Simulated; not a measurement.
# AlSiH2 (quartet): PBE, BLYP, r2SCAN, B97M-V, PBE0, B3LYP over vertical spin and charge gaps, def2-QZVPP

How well do these functionals follow the top wave-function level for AlSiH2 (quartet) over vertical spin and charge gaps?

Method: def2-QZVPP, all electrons in the functionals; program: unnamed code, Gaussian basis.

To be run: PBE, BLYP, r2SCAN, B97M-V, PBE0, B3LYP, at charge 0, quartet; charge 0, doublet; charge 0, sextet; charge 1, triplet; charge 1, quintet.

## 1. The system

The geometry is a PBE0/def2-TZVP stationary point (not a proven minimum).

4 atoms, charge 0, spin multiplicity 4.

Atoms are counted from 1 here; the program's logs count them from 0.

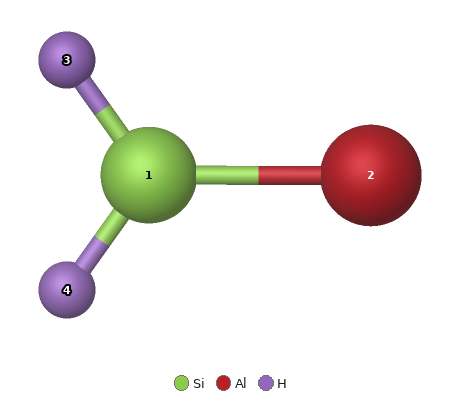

The structure; silicon green, aluminium red, hydrogen purple; atoms are numbered from 1 in the order of the file.

No dispersion term is added; B97M-V holds VV10 nonlocal correlation. B3LYP takes the VWN-RPA correlation.

The geometry shown and the zero of energy belong to the point charge 0, quartet. The yardstick, UCCSD(T), and other wave-function levels (R restricted, U unrestricted, valence and pair active spaces) come from earlier runs.

## 2. PBE, charge 0, quartet

Contents of in.yaml:

```yaml
crystal:
  periodic: [false, false, false]
  atoms:
    - {symbol: Si, position_ang: [0.000000, 0.000000, 1.074378]}
    - {symbol: Al, position_ang: [0.000000, 0.000000, -1.263082]}
    - {symbol: H, position_ang: [0.000000, 1.214383, 1.937350]}
    - {symbol: H, position_ang: [0.000000, -1.214383, 1.937350]}
basis:
  gaussian: {orbitals: "def2-QZVPP.json"}
magnetization: {spin_polarized: true, initial_magnetization: 3}
hamiltonian: {xc: {name: PBE}}
output: {orbitals: {seedname: orbitals}}
```

Run with:

```bash
$ dft run in.yaml --threads 1 --pin off --events-out ev --progress --plain --max-ram 2393MiB
```

Output (excerpt; [...] marks lines left out):

```text
Functional definition: PBE
  name "PBE"
  cite "Perdew, Burke & Ernzerhof, Phys. Rev. Lett. 77, 3865 (1996) doi:10.1103/PhysRevLett.77.3865"
  parent pbe
[...]
831 factors; their error is unknown
[...]
mean field -14496.53285411 eV, -532.7377562856 hartree, gradient 2.1e-5 eV, S^2 3.753317; 3 other end points of the search recorded, 0 dependent functions left out
reference -14496.53290615 eV, -532.7377581980 hartree; 16, 13 occupied and 184, 187 virtual orbitals, 831 factors
Total energy: -14496.53290615 eV, -532.7377581980 hartree
```

It took 11 s on 1 thread of Arm Neoverse V1, shared host; peak memory 0.39 GiB.

From the report: ⟨S²⟩ of the determinant 3.753 (pure quartet: 3.75).

## 3. PBE, charge 0, doublet

Changes to in.yaml since step 2:

```diff
@@ -9,3 +9,3 @@
   gaussian: {orbitals: "def2-QZVPP.json"}
-magnetization: {spin_polarized: true, initial_magnetization: 3}
+magnetization: {spin_polarized: true, initial_magnetization: 1}
 hamiltonian: {xc: {name: PBE}}
```

Same command.

Output (excerpt; [...] marks lines left out):

```text
Functional definition: PBE
  name "PBE"
  cite "Perdew, Burke & Ernzerhof, Phys. Rev. Lett. 77, 3865 (1996) doi:10.1103/PhysRevLett.77.3865"
  parent pbe
[...]
831 factors; their error is unknown
[...]
mean field -14497.72313100 eV, -532.7814981545 hartree, gradient 2.0e-5 eV, S^2 0.756997; 8 other end points of the search recorded, 0 dependent functions left out
reference -14497.72317554 eV, -532.7814997915 hartree; 15, 14 occupied and 185, 186 virtual orbitals, 831 factors
Total energy: -14497.72317554 eV, -532.7814997915 hartree
```

Run time: 25 s. Hardware: 1 thread of Arm Neoverse V1, shared host; peak memory 0.46 GiB.

From the report: ⟨S²⟩ of the determinant 0.757 (pure doublet: 0.75).

From charge 0, quartet: -1.190 eV.

## 4. PBE, charge 0, sextet

Changes to in.yaml since step 3:

```diff
@@ -9,3 +9,3 @@
   gaussian: {orbitals: "def2-QZVPP.json"}
-magnetization: {spin_polarized: true, initial_magnetization: 1}
+magnetization: {spin_polarized: true, initial_magnetization: 5}
 hamiltonian: {xc: {name: PBE}}
```

Launched as before.

Output (excerpt; [...] marks lines left out):

```text
Functional definition: PBE
  name "PBE"
  cite "Perdew, Burke & Ernzerhof, Phys. Rev. Lett. 77, 3865 (1996) doi:10.1103/PhysRevLett.77.3865"
  parent pbe
[...]
831 factors; their error is unknown
[...]
mean field -14491.04613716 eV, -532.5361231566 hartree, gradient 1.1e-5 eV, S^2 8.752790; 10 other end points of the search recorded, 0 dependent functions left out
reference -14491.04618909 eV, -532.5361250652 hartree; 17, 12 occupied and 183, 188 virtual orbitals, 831 factors
Total energy: -14491.04618909 eV, -532.5361250652 hartree
```

Wall time 25 s (1 thread of Arm Neoverse V1, shared host); peak memory 0.43 GiB.

From the report: ⟨S²⟩ of the determinant 8.753 (pure sextet: 8.75).

From charge 0, quartet: +5.487 eV.

## 5. PBE, charge 1, triplet

Changes to in.yaml since step 4:

```diff
@@ -9,3 +9,4 @@
   gaussian: {orbitals: "def2-QZVPP.json"}
-magnetization: {spin_polarized: true, initial_magnetization: 5}
+total_charge: 1
+magnetization: {spin_polarized: true, initial_magnetization: 2}
 hamiltonian: {xc: {name: PBE}}
```

The command is unchanged.

Output (excerpt; [...] marks lines left out):

```text
Functional definition: PBE
  name "PBE"
  cite "Perdew, Burke & Ernzerhof, Phys. Rev. Lett. 77, 3865 (1996) doi:10.1103/PhysRevLett.77.3865"
  parent pbe
[...]
831 factors; their error is unknown
[...]
mean field -14490.15598300 eV, -532.5034105947 hartree, gradient 1.3e-5 eV, S^2 2.004915; 3 other end points of the search recorded, 0 dependent functions left out
reference -14490.15603471 eV, -532.5034124951 hartree; 15, 13 occupied and 185, 187 virtual orbitals, 831 factors
Total energy: -14490.15603471 eV, -532.5034124951 hartree
```

It took 10 s on 1 thread of Arm Neoverse V1, shared host; peak memory 0.38 GiB.

From the report: ⟨S²⟩ of the determinant 2.005 (pure triplet: 2.00).

From charge 0, quartet: +6.377 eV.

## 6. PBE, charge 1, quintet

Changes to in.yaml since step 5:

```diff
@@ -10,3 +10,3 @@
 total_charge: 1
-magnetization: {spin_polarized: true, initial_magnetization: 2}
+magnetization: {spin_polarized: true, initial_magnetization: 4}
 hamiltonian: {xc: {name: PBE}}
```

The command is unchanged.

Output (excerpt; [...] marks lines left out):

```text
Functional definition: PBE
  name "PBE"
  cite "Perdew, Burke & Ernzerhof, Phys. Rev. Lett. 77, 3865 (1996) doi:10.1103/PhysRevLett.77.3865"
  parent pbe
[...]
831 factors; their error is unknown
[...]
mean field -14485.33163908 eV, -532.3261192259 hartree, gradient 1.3e-5 eV, S^2 6.002012; 7 other end points of the search recorded, 0 dependent functions left out
reference -14485.33169513 eV, -532.3261212856 hartree; 16, 12 occupied and 184, 188 virtual orbitals, 831 factors
Total energy: -14485.33169513 eV, -532.3261212856 hartree
```

Run time: 20 s. Hardware: 1 thread of Arm Neoverse V1, shared host; peak memory 0.42 GiB.

From the report: ⟨S²⟩ of the determinant 6.002 (pure quintet: 6.00).

From charge 0, quartet: +11.201 eV.

## 7. BLYP, charge 0, quartet

Changes to in.yaml since step 6:

```diff
@@ -9,5 +9,3 @@
   gaussian: {orbitals: "def2-QZVPP.json"}
-total_charge: 1
-magnetization: {spin_polarized: true, initial_magnetization: 4}
-hamiltonian: {xc: {name: PBE}}
-output: {orbitals: {seedname: orbitals}}
+magnetization: {spin_polarized: true, initial_magnetization: 3}
+hamiltonian: {xc: {name: BLYP}}
```

Same command.

Output (excerpt; [...] marks lines left out):

```text
Functional definition: BLYP
  name "BLYP"
  cite "Becke, Phys. Rev. A 38, 3098 (1988) doi:10.1103/PhysRevA.38.3098"
  cite "Lee, Yang & Parr, Phys. Rev. B 37, 785 (1988) doi:10.1103/PhysRevB.37.785"
[...]
831 factors; their error is unknown
[...]
mean field -14504.26106521 eV, -533.0217628051 hartree, gradient 3.8e-5 eV, S^2 3.752412; 3 other end points of the search recorded, 0 dependent functions left out
reference -14504.26137608 eV, -533.0217742295 hartree; 16, 13 occupied and 184, 187 virtual orbitals, 831 factors
Total energy: -14504.26137608 eV, -533.0217742295 hartree
```

Wall time 12 s (1 thread of Arm Neoverse V1, shared host); peak memory 0.38 GiB.

From the report: ⟨S²⟩ of the determinant 3.752 (pure quartet: 3.75).

## 8. BLYP, charge 0, doublet

Changes to in.yaml since step 7:

```diff
@@ -9,3 +9,3 @@
   gaussian: {orbitals: "def2-QZVPP.json"}
-magnetization: {spin_polarized: true, initial_magnetization: 3}
+magnetization: {spin_polarized: true, initial_magnetization: 1}
 hamiltonian: {xc: {name: BLYP}}
```

The command is unchanged.

Output (excerpt; [...] marks lines left out):

```text
Functional definition: BLYP
  name "BLYP"
  cite "Becke, Phys. Rev. A 38, 3098 (1988) doi:10.1103/PhysRevA.38.3098"
  cite "Lee, Yang & Parr, Phys. Rev. B 37, 785 (1988) doi:10.1103/PhysRevB.37.785"
[...]
831 factors; their error is unknown
[...]
mean field -14505.70221735 eV, -533.0747241696 hartree, gradient 3.2e-5 eV, S^2 0.754606; 11 other end points of the search recorded, 0 dependent functions left out
reference -14505.70252363 eV, -533.0747354251 hartree; 15, 14 occupied and 185, 186 virtual orbitals, 831 factors
Total energy: -14505.70252363 eV, -533.0747354251 hartree
```

Run time: 30 s. Hardware: 1 thread of Arm Neoverse V1, shared host; peak memory 0.45 GiB.

From the report: ⟨S²⟩ of the determinant 0.755 (pure doublet: 0.75).

From charge 0, quartet: -1.441 eV.

## 9. BLYP, charge 0, sextet

Changes to in.yaml since step 8:

```diff
@@ -9,3 +9,3 @@
   gaussian: {orbitals: "def2-QZVPP.json"}
-magnetization: {spin_polarized: true, initial_magnetization: 1}
+magnetization: {spin_polarized: true, initial_magnetization: 5}
 hamiltonian: {xc: {name: BLYP}}
```

Launched as before.

Output (excerpt; [...] marks lines left out):

```text
Functional definition: BLYP
  name "BLYP"
  cite "Becke, Phys. Rev. A 38, 3098 (1988) doi:10.1103/PhysRevA.38.3098"
  cite "Lee, Yang & Parr, Phys. Rev. B 37, 785 (1988) doi:10.1103/PhysRevB.37.785"
[...]
831 factors; their error is unknown
[...]
mean field -14498.45930504 eV, -532.8085520517 hartree, gradient 1.3e-5 eV, S^2 8.752082; 10 other end points of the search recorded, 0 dependent functions left out
reference -14498.45962668 eV, -532.8085638717 hartree; 17, 12 occupied and 183, 188 virtual orbitals, 831 factors
Total energy: -14498.45962668 eV, -532.8085638717 hartree
```

Run time: 28 s. Hardware: 1 thread of Arm Neoverse V1, shared host; peak memory 0.42 GiB.

From the report: ⟨S²⟩ of the determinant 8.752 (pure sextet: 8.75).

From charge 0, quartet: +5.802 eV.

## 10. BLYP, charge 1, triplet

Changes to in.yaml since step 9:

```diff
@@ -9,3 +9,4 @@
   gaussian: {orbitals: "def2-QZVPP.json"}
-magnetization: {spin_polarized: true, initial_magnetization: 5}
+total_charge: 1
+magnetization: {spin_polarized: true, initial_magnetization: 2}
 hamiltonian: {xc: {name: BLYP}}
```

Same command.

Output (excerpt; [...] marks lines left out):

```text
Functional definition: BLYP
  name "BLYP"
  cite "Becke, Phys. Rev. A 38, 3098 (1988) doi:10.1103/PhysRevA.38.3098"
  cite "Lee, Yang & Parr, Phys. Rev. B 37, 785 (1988) doi:10.1103/PhysRevB.37.785"
[...]
831 factors; their error is unknown
[...]
mean field -14498.18333602 eV, -532.7984103770 hartree, gradient 1.5e-5 eV, S^2 2.003505; 3 other end points of the search recorded, 0 dependent functions left out
reference -14498.18365323 eV, -532.7984220345 hartree; 15, 13 occupied and 185, 187 virtual orbitals, 831 factors
Total energy: -14498.18365323 eV, -532.7984220345 hartree
```

Wall time 12 s (1 thread of Arm Neoverse V1, shared host); peak memory 0.38 GiB.

From the report: ⟨S²⟩ of the determinant 2.004 (pure triplet: 2.00).

From charge 0, quartet: +6.078 eV.

## 11. BLYP, charge 1, quintet

Changes to in.yaml since step 10:

```diff
@@ -10,3 +10,3 @@
 total_charge: 1
-magnetization: {spin_polarized: true, initial_magnetization: 2}
+magnetization: {spin_polarized: true, initial_magnetization: 4}
 hamiltonian: {xc: {name: BLYP}}
```

Launched as before.

Output (excerpt; [...] marks lines left out):

```text
Functional definition: BLYP
  name "BLYP"
  cite "Becke, Phys. Rev. A 38, 3098 (1988) doi:10.1103/PhysRevA.38.3098"
  cite "Lee, Yang & Parr, Phys. Rev. B 37, 785 (1988) doi:10.1103/PhysRevB.37.785"
[...]
831 factors; their error is unknown
[...]
mean field -14493.06715666 eV, -532.6103942535 hartree, gradient 2.2e-5 eV, S^2 6.001801; 7 other end points of the search recorded, 0 dependent functions left out
reference -14493.06748206 eV, -532.6104062119 hartree; 16, 12 occupied and 184, 188 virtual orbitals, 831 factors
Total energy: -14493.06748206 eV, -532.6104062119 hartree
```

It took 23 s on 1 thread of Arm Neoverse V1, shared host; peak memory 0.42 GiB.

From the report: ⟨S²⟩ of the determinant 6.002 (pure quintet: 6.00).

From charge 0, quartet: +11.194 eV.

## 12. r2SCAN, charge 0, quartet

Changes to in.yaml since step 11:

```diff
@@ -9,4 +9,3 @@
   gaussian: {orbitals: "def2-QZVPP.json"}
-total_charge: 1
-magnetization: {spin_polarized: true, initial_magnetization: 4}
-hamiltonian: {xc: {name: BLYP}}
+magnetization: {spin_polarized: true, initial_magnetization: 3}
+hamiltonian: {xc: {name: r2SCAN}}
```

Launched as before.

Output (excerpt; [...] marks lines left out):

```text
Functional definition: r2SCAN
  name "r2SCAN"
  cite "Furness, Kaplan, Ning, Perdew & Sun, J. Phys. Chem. Lett. 11, 8208 (2020) doi:10.1021/acs.jpclett.0c02405"
  cite "Furness, Kaplan, Ning, Perdew & Sun, J. Phys. Chem. Lett. 11, 9248 (2020) doi:10.1021/acs.jpclett.0c03077"
  parent r2scan
[...]
831 factors; their error is unknown
[...]
mean field -14502.90912987 eV, -532.9720800978 hartree, gradient 8.6e-5 eV, S^2 3.757116; 3 other end points of the search recorded, 0 dependent functions left out
reference -14502.90915457 eV, -532.9720810054 hartree; 16, 13 occupied and 184, 187 virtual orbitals, 831 factors
Total energy: -14502.90915457 eV, -532.9720810054 hartree
```

Run time: 24 s. Hardware: 1 thread of Arm Neoverse V1, shared host; peak memory 0.43 GiB.

From the report: ⟨S²⟩ of the determinant 3.757 (pure quartet: 3.75).

## 13. r2SCAN, charge 0, doublet

Changes to in.yaml since step 12:

```diff
@@ -9,3 +9,3 @@
   gaussian: {orbitals: "def2-QZVPP.json"}
-magnetization: {spin_polarized: true, initial_magnetization: 3}
+magnetization: {spin_polarized: true, initial_magnetization: 1}
 hamiltonian: {xc: {name: r2SCAN}}
```

Same command.

Output (excerpt; [...] marks lines left out):

```text
Functional definition: r2SCAN
  name "r2SCAN"
  cite "Furness, Kaplan, Ning, Perdew & Sun, J. Phys. Chem. Lett. 11, 8208 (2020) doi:10.1021/acs.jpclett.0c02405"
  cite "Furness, Kaplan, Ning, Perdew & Sun, J. Phys. Chem. Lett. 11, 9248 (2020) doi:10.1021/acs.jpclett.0c03077"
  parent r2scan
[...]
831 factors; their error is unknown
[...]
mean field -14503.89182534 eV, -533.0081934902 hartree, gradient 1.8e-6 eV, S^2 0.763625; 5 other end points of the search recorded, 0 dependent functions left out
reference -14503.89184692 eV, -533.0081942835 hartree; 15, 14 occupied and 185, 186 virtual orbitals, 831 factors
Total energy: -14503.89184692 eV, -533.0081942835 hartree
```

Run time: 56 s. Hardware: 1 thread of Arm Neoverse V1, shared host; peak memory 0.48 GiB.

From the report: ⟨S²⟩ of the determinant 0.764 (pure doublet: 0.75).

From charge 0, quartet: -0.983 eV.

## 14. r2SCAN, charge 0, sextet

Changes to in.yaml since step 13:

```diff
@@ -9,3 +9,3 @@
   gaussian: {orbitals: "def2-QZVPP.json"}
-magnetization: {spin_polarized: true, initial_magnetization: 1}
+magnetization: {spin_polarized: true, initial_magnetization: 5}
 hamiltonian: {xc: {name: r2SCAN}}
```

Launched as before.

Output (excerpt; [...] marks lines left out):

```text
Functional definition: r2SCAN
  name "r2SCAN"
  cite "Furness, Kaplan, Ning, Perdew & Sun, J. Phys. Chem. Lett. 11, 8208 (2020) doi:10.1021/acs.jpclett.0c02405"
  cite "Furness, Kaplan, Ning, Perdew & Sun, J. Phys. Chem. Lett. 11, 9248 (2020) doi:10.1021/acs.jpclett.0c03077"
  parent r2scan
[...]
831 factors; their error is unknown
[...]
mean field -14497.70149016 eV, -532.7807028684 hartree, gradient 2.9e-5 eV, S^2 8.756291; 3 other end points of the search recorded, 0 dependent functions left out
reference -14497.70151449 eV, -532.7807037626 hartree; 17, 12 occupied and 183, 188 virtual orbitals, 831 factors
Total energy: -14497.70151449 eV, -532.7807037626 hartree
```

Wall time 26 s (1 thread of Arm Neoverse V1, shared host); peak memory 0.43 GiB.

From the report: ⟨S²⟩ of the determinant 8.756 (pure sextet: 8.75).

From charge 0, quartet: +5.208 eV.

## 15. r2SCAN, charge 1, triplet

Changes to in.yaml since step 14:

```diff
@@ -9,3 +9,4 @@
   gaussian: {orbitals: "def2-QZVPP.json"}
-magnetization: {spin_polarized: true, initial_magnetization: 5}
+total_charge: 1
+magnetization: {spin_polarized: true, initial_magnetization: 2}
 hamiltonian: {xc: {name: r2SCAN}}
```

Launched as before.

Output (excerpt; [...] marks lines left out):

```text
Functional definition: r2SCAN
  name "r2SCAN"
  cite "Furness, Kaplan, Ning, Perdew & Sun, J. Phys. Chem. Lett. 11, 8208 (2020) doi:10.1021/acs.jpclett.0c02405"
  cite "Furness, Kaplan, Ning, Perdew & Sun, J. Phys. Chem. Lett. 11, 9248 (2020) doi:10.1021/acs.jpclett.0c03077"
  parent r2scan
[...]
831 factors; their error is unknown
[...]
mean field -14496.43612933 eV, -532.7342017156 hartree, gradient 1.8e-5 eV, S^2 2.011183; 0 other end points of the search recorded, 0 dependent functions left out
reference -14496.43614907 eV, -532.7342024410 hartree; 15, 13 occupied and 185, 187 virtual orbitals, 831 factors
Total energy: -14496.43614907 eV, -532.7342024410 hartree
```

Wall time 14 s (1 thread of Arm Neoverse V1, shared host); peak memory 0.41 GiB.

From the report: ⟨S²⟩ of the determinant 2.011 (pure triplet: 2.00).

From charge 0, quartet: +6.473 eV.

## 16. r2SCAN, charge 1, quintet

Changes to in.yaml since step 15:

```diff
@@ -10,3 +10,3 @@
 total_charge: 1
-magnetization: {spin_polarized: true, initial_magnetization: 2}
+magnetization: {spin_polarized: true, initial_magnetization: 4}
 hamiltonian: {xc: {name: r2SCAN}}
```

Launched as before.

Output (excerpt; [...] marks lines left out):

```text
Functional definition: r2SCAN
  name "r2SCAN"
  cite "Furness, Kaplan, Ning, Perdew & Sun, J. Phys. Chem. Lett. 11, 8208 (2020) doi:10.1021/acs.jpclett.0c02405"
  cite "Furness, Kaplan, Ning, Perdew & Sun, J. Phys. Chem. Lett. 11, 9248 (2020) doi:10.1021/acs.jpclett.0c03077"
  parent r2scan
[...]
831 factors; their error is unknown
[...]
mean field -14491.89804258 eV, -532.5674301035 hartree, gradient 6.8e-5 eV, S^2 6.004589; 4 other end points of the search recorded, 0 dependent functions left out
reference -14491.89806351 eV, -532.5674308727 hartree; 16, 12 occupied and 184, 188 virtual orbitals, 831 factors
Total energy: -14491.89806351 eV, -532.5674308727 hartree
```

It took 26 s on 1 thread of Arm Neoverse V1, shared host; peak memory 0.44 GiB.

From the report: ⟨S²⟩ of the determinant 6.005 (pure quintet: 6.00).

From charge 0, quartet: +11.011 eV.

## 17. B97M-V, charge 0, quartet

Changes to in.yaml since step 16:

```diff
@@ -9,4 +9,3 @@
   gaussian: {orbitals: "def2-QZVPP.json"}
-total_charge: 1
-magnetization: {spin_polarized: true, initial_magnetization: 4}
-hamiltonian: {xc: {name: r2SCAN}}
+magnetization: {spin_polarized: true, initial_magnetization: 3}
+hamiltonian: {xc: {name: B97M-V}}
```

Launched as before.

Output (excerpt; [...] marks lines left out):

```text
Functional definition: B97M-V
  name "B97M-V"
  cite "Mardirossian & Head-Gordon, J. Chem. Phys. 142, 074111 (2015) doi:10.1063/1.4907719"
  cite "Becke, J. Chem. Phys. 107, 8554 (1997) doi:10.1063/1.475007"
  cite "Vydrov & Van Voorhis, J. Chem. Phys. 133, 244103 (2010) doi:10.1063/1.3521275"
  # Of w^i u^j: cxij and so on, Table III.
[...]
  gx(w, u) = cx00 + cx01*u + cx02*u^2 + (cx10 + cx11*u)*w
[...]
  gos(w, u) = cos00 + cos01*u + cos03*u^3 + cos10*w + cos32*w^3*u^2
[...]
      + integral(e_c_pw_mod_opposite_spin*gos(b97_w_opposite, b97_u_opposite)) + vv10(b, c)
831 factors; their error is unknown
[...]
mean field -14500.61852810 eV, -532.8879020355 hartree, gradient 3.6e-5 eV, S^2 3.754811; 3 other end points of the search recorded, 0 dependent functions left out
reference -14500.61860104 eV, -532.8879047160 hartree; 16, 13 occupied and 184, 187 virtual orbitals, 831 factors
Total energy: -14500.61860104 eV, -532.8879047160 hartree
```

Wall time 42 s (1 thread of Arm Neoverse V1, shared host); peak memory 0.51 GiB.

From the report: ⟨S²⟩ of the determinant 3.755 (pure quartet: 3.75).

## 18. B97M-V, charge 0, doublet

Changes to in.yaml since step 17:

```diff
@@ -9,3 +9,3 @@
   gaussian: {orbitals: "def2-QZVPP.json"}
-magnetization: {spin_polarized: true, initial_magnetization: 3}
+magnetization: {spin_polarized: true, initial_magnetization: 1}
 hamiltonian: {xc: {name: B97M-V}}
```

Same command.

Output (excerpt; [...] marks lines left out):

```text
Functional definition: B97M-V
  name "B97M-V"
  cite "Mardirossian & Head-Gordon, J. Chem. Phys. 142, 074111 (2015) doi:10.1063/1.4907719"
  cite "Becke, J. Chem. Phys. 107, 8554 (1997) doi:10.1063/1.475007"
  cite "Vydrov & Van Voorhis, J. Chem. Phys. 133, 244103 (2010) doi:10.1063/1.3521275"
  # Of w^i u^j: cxij and so on, Table III.
[...]
  gx(w, u) = cx00 + cx01*u + cx02*u^2 + (cx10 + cx11*u)*w
[...]
  gos(w, u) = cos00 + cos01*u + cos03*u^3 + cos10*w + cos32*w^3*u^2
[...]
      + integral(e_c_pw_mod_opposite_spin*gos(b97_w_opposite, b97_u_opposite)) + vv10(b, c)
831 factors; their error is unknown
[...]
mean field -14501.90682621 eV, -532.9352461178 hartree, gradient 1.3e-5 eV, S^2 0.756828; 5 other end points of the search recorded, 0 dependent functions left out
reference -14501.90689013 eV, -532.9352484667 hartree; 15, 14 occupied and 185, 186 virtual orbitals, 831 factors
Total energy: -14501.90689013 eV, -532.9352484667 hartree
```

Run time: 55 s. Hardware: 1 thread of Arm Neoverse V1, shared host; peak memory 0.5 GiB.

From the report: ⟨S²⟩ of the determinant 0.757 (pure doublet: 0.75).

From charge 0, quartet: -1.288 eV.

[end of part 1 of 2]
